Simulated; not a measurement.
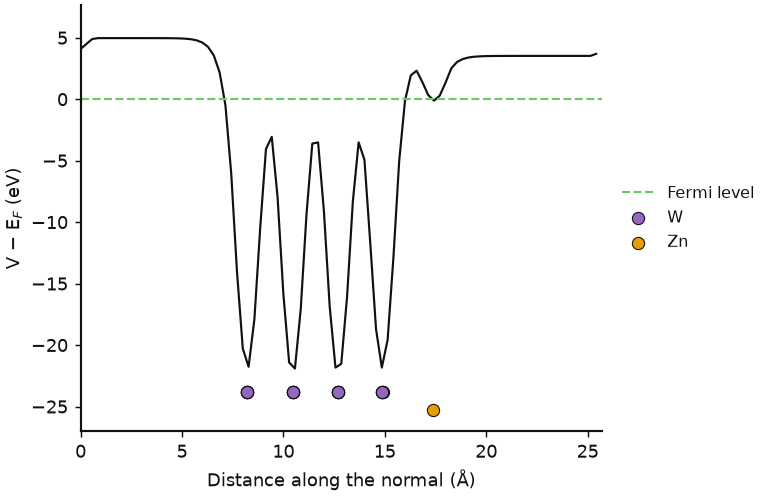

Plane-averaged electrostatic potential energy of an electron across the slab; circles at the bottom mark the heights of the atoms (positions after relaxation). System: a (110) slab cut from W (Im-3m), of composition ZnW16 (not the bulk's), ended by W planes, 17 atoms in the cell. Level of theory: DFT PBE+D3(BJ), scalar-relativistic, plane waves, PAW, no spin polarisation, 6×6×1 k mesh, 420 eV cutoff, Gaussian smearing of 0.1 eV.

The work function is 3.52 eV at the right face and 4.97 eV at the left. The vacuum level is 1.45 eV higher at the left than at the right, so the slab carries a dipole along its normal; the ramp in the vacuum, at or near the edge of the plot, is the dipole correction that keeps each side flat. The outermost atoms are 9.2 Å apart, which leaves 16.5 Å of vacuum in a cell 25.7 Å high.

Spin-orbit coupling is left out, which matters for W.

Cost: the PBE+D3(BJ) relaxation behind this (17 atoms in its input) took 3.9 min (wall time) on 2 threads of AMD EPYC 9R45 (Zen 5), with a peak memory of 2 GiB. The host was shared with other jobs. The program was a development build.
